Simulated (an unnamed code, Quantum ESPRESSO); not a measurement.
## CdTe (F-43m): faulty phonon inputs

Wanted: the program's answer to mistakes in the inputs for CdTe (F-43m).

Calculated with Quantum ESPRESSO 7.5; DFT LDA, scalar-relativistic, plane waves, GBRV ultrasoft pseudopotentials.

The database entry behind the starting cell differs from later determinations by our own check (an axis about 1.1 % short against later determinations), so it need not match the best structure at ambient conditions.

### Step 1. The structure

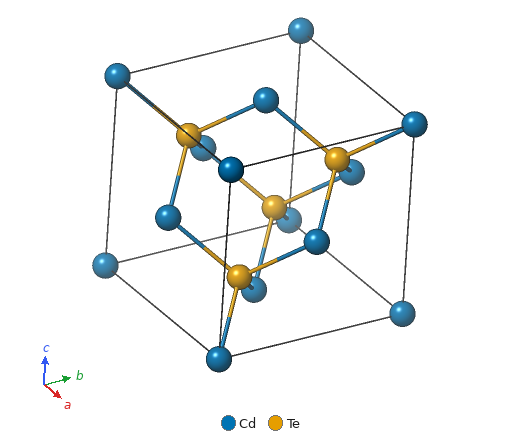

Start, viewed from a free direction; cadmium blue, tellurium orange. This picture shows the conventional cell, with its axes. Bonds to atoms that aren't drawn are left out. Some periodic images of atoms are drawn too.

Structure file:

```cif
data_structure
_symmetry_space_group_name_H-M 'F-43m'
_symmetry_Int_Tables_number 216
_cell_length_a 6.4167
_cell_length_b 6.4167
_cell_length_c 6.4167
_cell_angle_alpha 90.000
_cell_angle_beta 90.000
_cell_angle_gamma 90.000
_cell_volume 264.20
loop_
_atom_site_label
_atom_site_type_symbol
_atom_site_symmetry_multiplicity
_atom_site_Wyckoff_symbol
_atom_site_fract_x
_atom_site_fract_y
_atom_site_fract_z
_atom_site_occupancy
Cd1 Cd 4 a 0.00000 0.00000 0.00000 1
Te1 Te 4 d 0.25000 0.25000 0.75000 1
```

### Step 2. Ground state

Perturbation theory inherits every error of the wavefunctions, so the threshold is set near the limit of the arithmetic. With a gap, occupations are fixed, which also allows the response to an electric field.

scf.in

```
 &control
    calculation='scf',
    prefix='x',
    outdir='./tmp',
    pseudo_dir='./pseudo',
    tprnfor=.true.,
    tstress=.true.,
 /
 &system
    ibrav=2,
    celldm(1)=12.12578385,
    nat=2,
    ntyp=2,
    ecutwfc=40.0,
    ecutrho=240.0,
    occupations='fixed',
    nbnd=11,
 /
 &electrons
    conv_thr=1.0d-12,
    mixing_beta=0.7,
    electron_maxstep=100,
 /
ATOMIC_SPECIES
 Cd    112.4140  Cd.upf
 Te    127.6000  Te.upf
ATOMIC_POSITIONS crystal
 Cd     0.000000000   0.000000000   0.000000000
 Te     0.250000000   0.250000000   0.250000000
K_POINTS automatic
 8 8 8 0 0 0
```

The run is started by

```bash
$ OMP_NUM_THREADS=1 mpirun -n 4 pw.x -nk 4 -in scf.in > scf.out
```

What it wrote:

```text
[banners, grids, parts of the stress and lines that vanish by symmetry left out]
Program PWSCF v.7.5
     bravais-lattice index     =            2
     lattice parameter (alat)  =      12.1258  a.u.
[...]
kinetic-energy cutoff     =      40.0000  Ry
     charge density cutoff     =     240.0000  Ry
     scf convergence threshold =      1.0E-12
[...]
Exchange-correlation= SLA  PZ   NOGX NOGC
                           (   1   1   0   0   0   0   0)
[...]
24 Sym. Ops. (no inversion) found
[...]
number of k points=    29
[...]
c_bands:  4 eigenvalues not converged
[...]
End of self-consistent calculation
[...]
highest occupied, lowest unoccupied level (ev):     5.2017    5.7930
!    total energy              =    -141.11256712 Ry
[...]
convergence has been achieved in  13 iterations
[...]
atom    1 type  1   force =     0.00000000    0.00000000    0.00000000
     atom    2 type  2   force =    -0.00000000    0.00000000   -0.00000000
     Total force =     0.000000     Total SCF correction =     0.000000
[...]
total   stress  (Ry/bohr**3)                   (kbar)     P=        0.06
[...]
XML data file, charge density, pseudopotentials, collected wavefunctions

   JOB DONE.
```

Run time: 6.2 s. Hardware: 4 MPI ranks of Arm Neoverse V2, shared host.

Numbers from this step:

```
volume per atom   : 33.03 Å³
pressure          : 0.006000 GPa
gap on the k-mesh : 0.5913 eV
```

The cell stands at 0.0060 GPa, close enough for phonons.

### Step 3. Linear response on the mesh

Linear response treats each wavevector in the unit cell, with no supercell; the 2×2×2 mesh fixes the range of the force constants to be had.

ph.in

```
phonons
 &inputph
    prefix='x',
    outdir='./tmp',
    fildyn='x.dyn',
    tr2_ph=1.0d-18,
    epsil=.true.,
    ldisp=.true.,
    nq1=2,
    nq2=2,
    nq3=2,
 /
```

The run is started by

```bash
$ OMP_NUM_THREADS=1 mpirun -n 4 ph.x -nk 4 -in ph.in > ph.out
```

What it wrote:

```text
[banners, grids, parts of the stress and lines that vanish by symmetry left out]
[banner, memory and clock lines left out]
Program PHONON v.7.5

     ./tmp/x.save/

     IMPORTANT: XC functional enforced from input :
     Exchange-correlation= PZ
                           (   1   1   0   0   0   0   0)
     Any further DFT definition will be discarded
     Please, verify this is what you really want

     G-vector sticks info

     negative rho (up, down):  2.137E-02 0.000E+00
     Reading collected, re-writing distributed wavefunctions in ./tmp/

     Dynamical matrices for ( 2, 2, 2)  uniform grid of q-points
     (   3 q-points):
       N         xq(1)         xq(2)         xq(3)
       1   0.000000000   0.000000000   0.000000000
       2   0.500000000  -0.500000000   0.500000000
       3   0.000000000  -1.000000000   0.000000000

     Number and degeneracy of irreps per q-point
       N         xq(1)         xq(2)         xq(3)   N irreps
       1   0.000000000   0.000000000   0.000000000       2
        3   3
       2   0.500000000  -0.500000000   0.500000000       4
        1   1   2   2
       3   0.000000000  -1.000000000   0.000000000       4
[...]
Calculation of q =    0.0000000   0.0000000   0.0000000

     phonons

     bravais-lattice index     =            2
     lattice parameter (alat)  =      12.1258  a.u.
     unit-cell volume          =     445.7275 (a.u.)^3
     number of atoms/cell      =            2
     number of atomic types    =            2
     kinetic-energy cut-off    =      40.0000  Ry
     charge density cut-off    =     240.0000  Ry
     convergence threshold     =      1.0E-18
     beta                      =       0.7000
     number of iterations used =            4
     Exchange-correlation= PZ
                           (   1   1   0   0   0   0   0)

     celldm(1)=   12.12578  celldm(2)=    0.00000  celldm(3)=    0.00000
     celldm(4)=    0.00000  celldm(5)=    0.00000  celldm(6)=    0.00000

     crystal axes: (cart. coord. in units of alat)
               a(1) = ( -0.5000  0.0000  0.5000 )
               a(2) = (  0.0000  0.5000  0.5000 )
               a(3) = ( -0.5000  0.5000  0.0000 )

     reciprocal axes: (cart. coord. in units 2 pi/alat)
               b(1) = ( -1.0000 -1.0000  1.0000 )
               b(2) = (  1.0000  1.0000  1.0000 )
               b(3) = ( -1.0000  1.0000 -1.0000 )

     Atoms inside the unit cell:

     Cartesian axes

     site n.  atom      mass           positions (alat units)
        1  Cd    112.4140   tau(    1) = (    0.00000    0.00000    0.00000  )
        2  Te    127.6000   tau(    2) = (   -0.25000    0.25000    0.25000  )

     Computing dynamical matrix for
                    q = (   0.0000000   0.0000000   0.0000000 )

     25 Sym.Ops. (with q -> -q+G )

     G cutoff =  893.8634  (  27941 G-vectors)     FFT grid: ( 45, 45, 45)
     G cutoff =  595.9089  (  15185 G-vectors)  smooth grid: ( 36, 36, 36)
     number of k points=    29

     PseudoPot. # 1 for Cd read from file:
     ./pseudo/Cd.upf
     Pseudo is Ultrasoft + core correction, Zval = 12.0

     PseudoPot. # 2 for Te read from file:
     ./pseudo/Te.upf
     Pseudo is Ultrasoft + core correction, Zval =  6.0

     Mode symmetry, T_d (-43m)  point group:

     Electric field:
     Dielectric constant
     Born effective charges in two ways

     Atomic displacements:
     There are    2 irreducible representations

     Representation     1      3 modes -  To be done

     Representation     2      3 modes -  To be done

     Alpha used in Ewald sum =   2.4000

     negative rho (up, down):  2.137E-02 0.000E+00

     Electric Fields Calculation

      iter #   1   av.it.:   6.9
      thresh= 1.000E-02 alpha_mix =  0.700 |ddv_scf|^2 =  1.036E-07

      [... iterations left out ...]
      iter #   8   av.it.:  16.0
      thresh= 5.726E-10 alpha_mix =  0.700 |ddv_scf|^2 =  2.533E-19

     End of electric fields calculation

          Dielectric constant in cartesian axis

          (      11.925826554      -0.000000000       0.000000000 )
          (      -0.000000000      11.925826554       0.000000000 )
          (       0.000000000       0.000000000      11.925826554 )

          Effective charges (d Force / dE) in cartesian axis without acoustic sum rule applied (asr)

           atom    1  Cd    Mean Z*:        2.20902
      Ex  (        2.20902       -0.00000        0.00000 )
      Ey  (        0.00000        2.20902        0.00000 )
      Ez  (       -0.00000        0.00000        2.20902 )
           atom    2  Te    Mean Z*:       -2.27323
      Ex  (       -2.27323        0.00000        0.00000 )
      Ey  (       -0.00000       -2.27323       -0.00000 )
      Ez  (        0.00000        0.00000       -2.27323 )

          Effective charges Sum: Mean:       -0.06421
             -0.06421       -0.00000       -0.00000
             -0.00000       -0.06421        0.00000
              0.00000        0.00000       -0.06421

          Effective charges (d Force / dE) in cartesian axis with asr applied:
           atom    1  Cd    Mean Z*:        2.24112
      E*x (        2.24112       -0.00000        0.00000 )
      E*y (        0.00000        2.24112        0.00000 )
      E*z (       -0.00000        0.00000        2.24112 )
           atom    2  Te    Mean Z*:       -2.24112
      E*x (       -2.24112        0.00000        0.00000 )
      E*y (       -0.00000       -2.24112       -0.00000 )
      E*z (        0.00000       -0.00000       -2.24112 )

     Representation #   1 modes #   1   2   3

     Self-consistent Calculation

      iter #   1   av.it.:   5.3
      thresh= 1.000E-02 alpha_mix =  0.700 |ddv_scf|^2 =  2.484E-08

      [... iterations left out ...]
      iter #   8   av.it.:  16.0
      thresh= 3.840E-10 alpha_mix =  0.700 |ddv_scf|^2 =  1.009E-19

     End of self-consistent calculation

     Convergence has been achieved

     Representation #   2 modes #   4   5   6

     Self-consistent Calculation

[...]
[... iterations left out ...]
[...]
End of self-consistent calculation

     Convergence has been achieved

     Number of q in the star =    1
     List of q in the star:
[...]
Dielectric constant in cartesian axis

          (      11.925826554      -0.000000000       0.000000000 )
          (      -0.000000000      11.925826554       0.000000000 )
          (       0.000000000       0.000000000      11.925826554 )

          Effective charges (d Force / dE) in cartesian axis without acoustic sum rule applied (asr)

           atom    1  Cd    Mean Z*:        2.20902
      Ex  (        2.20902       -0.00000        0.00000 )
      Ey  (        0.00000        2.20902        0.00000 )
      Ez  (       -0.00000        0.00000        2.20902 )
           atom    2  Te    Mean Z*:       -2.27323
      Ex  (       -2.27323        0.00000        0.00000 )
      Ey  (       -0.00000       -2.27323       -0.00000 )
      Ez  (        0.00000        0.00000       -2.27323 )

          Effective charges Sum: Mean:       -0.06421
             -0.06421       -0.00000       -0.00000
             -0.00000       -0.06421        0.00000
              0.00000        0.00000       -0.06421

          Effective charges (d Force / dE) in cartesian axis with asr applied:
           atom    1  Cd    Mean Z*:        2.24112
      E*x (        2.24112       -0.00000        0.00000 )
      E*y (        0.00000        2.24112        0.00000 )
      E*z (       -0.00000        0.00000        2.24112 )
           atom    2  Te    Mean Z*:       -2.24112
      E*x (       -2.24112        0.00000        0.00000 )
      E*y (       -0.00000       -2.24112       -0.00000 )
      E*z (        0.00000       -0.00000       -2.24112 )

          Effective charges (d P / du) in cartesian axis

           atom      1Cd
      Px  (        2.20902        0.00000        0.00000 )
      Py  (        0.00000        2.20902        0.00000 )
      Pz  (        0.00000        0.00000        2.20902 )
           atom      2Te
      Px  (       -2.27323       -0.00000        0.00000 )
      Py  (       -0.00000       -2.27323        0.00000 )
      Pz  (        0.00000        0.00000       -2.27323 )

     Diagonalizing the dynamical matrix

     q = (    0.000000000   0.000000000   0.000000000 )

 **************************************************************************
     freq (    1) =      -0.178790 [THz] =      -5.963799 [cm-1]
     freq (    2) =      -0.178790 [THz] =      -5.963799 [cm-1]
     freq (    3) =      -0.178790 [THz] =      -5.963799 [cm-1]
     freq (    4) =       4.534841 [THz] =     151.266010 [cm-1]
     freq (    5) =       4.534841 [THz] =     151.266010 [cm-1]
     freq (    6) =       4.534841 [THz] =     151.266010 [cm-1]
 **************************************************************************

     Mode symmetry, T_d (-43m)  point group:

     freq (   1-   3) =         -6.0  [cm-1]   --> T_2  G_15 P_4   I+R
     freq (   4-   6) =        151.3  [cm-1]   --> T_2  G_15 P_4   I+R

     Calculation of q =    0.5000000  -0.5000000   0.5000000
     [... set-up and bands at k+q left out ...]

     Mode symmetry, C_3v (3m)   point group:

     Atomic displacements:
     There are    4 irreducible representations

     Representation     1      1 modes -  To be done

     Representation     2      1 modes -  To be done

[...]
Message from routine init_vloc:
     Interpolation table for Vloc re-allocated

     Alpha used in Ewald sum =   2.4000

     negative rho (up, down):  2.137E-02 0.000E+00

     Representation #   1 mode #   1

     Self-consistent Calculation

[...]
[... iterations left out ...]
[...]
End of self-consistent calculation

     Convergence has been achieved

     Representation #   2 mode #   2

     Self-consistent Calculation

[...]
End of self-consistent calculation

     Convergence has been achieved

     Representation #   3 modes #   3   4

[...]
Convergence has been achieved

     Representation #   4 modes #   5   6

[...]
Convergence has been achieved

     Number of q in the star =    4
     List of q in the star:
[...]
Diagonalizing the dynamical matrix

     q = (    0.500000000  -0.500000000   0.500000000 )

 **************************************************************************
     freq (    1) =       0.820939 [THz] =      27.383587 [cm-1]
     freq (    2) =       0.820939 [THz] =      27.383587 [cm-1]
     freq (    3) =       3.308994 [THz] =     110.376175 [cm-1]
     freq (    4) =       4.544212 [THz] =     151.578585 [cm-1]
     freq (    5) =       4.627052 [THz] =     154.341849 [cm-1]
     freq (    6) =       4.627052 [THz] =     154.341849 [cm-1]
 **************************************************************************

     Mode symmetry, C_3v (3m)   point group:

     freq (   1-   2) =         27.4  [cm-1]   --> E    L_3
     freq (   3-   3) =        110.4  [cm-1]   --> A_1  L_1
     freq (   4-   4) =        151.6  [cm-1]   --> A_1  L_1
     freq (   5-   6) =        154.3  [cm-1]   --> E    L_3

     Calculation of q =    0.0000000  -1.0000000   0.0000000
     [... set-up and bands at k+q left out ...]

     Mode symmetry, D_2d (-42m) point group:

     Atomic displacements:
     There are    4 irreducible representations

[...]
Representation     3      2 modes -  To be done

     Representation     4      2 modes -  To be done

     Alpha used in Ewald sum =   2.4000

     negative rho (up, down):  2.137E-02 0.000E+00

     Representation #   1 mode #   1

[...]
Convergence has been achieved

     Representation #   2 mode #   2

[...]
Convergence has been achieved

     Representation #   3 modes #   3   4

     Self-consistent Calculation

[...]
[... iterations left out ...]
[...]
End of self-consistent calculation

     Convergence has been achieved

     Representation #   4 modes #   5   6

     Self-consistent Calculation

      iter #   1   av.it.:   7.0
      thresh= 1.000E-02 alpha_mix =  0.700 |ddv_scf|^2 =  4.972E-06

      [... iterations left out ...]
      iter #   8   av.it.:  15.6
      thresh= 6.419E-10 alpha_mix =  0.700 |ddv_scf|^2 =  4.569E-19

     End of self-consistent calculation

     Convergence has been achieved

     Number of q in the star =    3
     List of q in the star:
[...]
2   0.000000000   0.000000000  -1.000000000
          3  -1.000000000   0.000000000   0.000000000

     Diagonalizing the dynamical matrix

     q = (    0.000000000  -1.000000000   0.000000000 )

 **************************************************************************
     freq (    1) =       1.001427 [THz] =      33.403998 [cm-1]
     freq (    2) =       1.001427 [THz] =      33.403998 [cm-1]
     freq (    3) =       4.019761 [THz] =     134.084802 [cm-1]
     freq (    4) =       4.025613 [THz] =     134.279996 [cm-1]
     freq (    5) =       4.725721 [THz] =     157.633080 [cm-1]
     freq (    6) =       4.725721 [THz] =     157.633080 [cm-1]
 **************************************************************************

     Mode symmetry, D_2d (-42m) point group:

     freq (   1-   2) =         33.4  [cm-1]   --> E    X_5  W_3
     freq (   3-   3) =        134.1  [cm-1]   --> B_2  X_3  W_2
     freq (   4-   4) =        134.3  [cm-1]   --> A_1  X_1  W_1
     freq (   5-   6) =        157.6  [cm-1]   --> E    X_5  W_3
```

Run time: 5.3 min. Hardware: 4 MPI ranks; 21 min of CPU time.

Read from the output:

| Property | Result |
| --- | --- |
| miss of the charge sum rule | 0.06421 e |
| largest acoustic frequency at the zone centre before the sum rule | -5.96 cm⁻¹ |
| highest optical zone-centre mode (no LO-TO term) | 151.3 cm⁻¹ |
| lowest optical zone-centre mode | 151.3 cm⁻¹ |
| mean high-frequency dielectric constant | 11.93 |
| largest Born charge in size (third of the trace) | 2.273 e |
| lowest mode on the q mesh (acoustic ones at the zone centre apart) | 27.38 cm⁻¹ |

[end of part 1 of 2]

[Host names and launcher messages were left out of these logs when they were recorded.]

[Logs are printed without paths, hosts, clocks, repeated set-up lines and the standing remarks that a program may print on its own settings, such as how far it seeks lower states.]

[Hosts, paths, dates, database ids (printed as entryN), source tags and the programs' standing remarks are cut or masked in the printed files.]
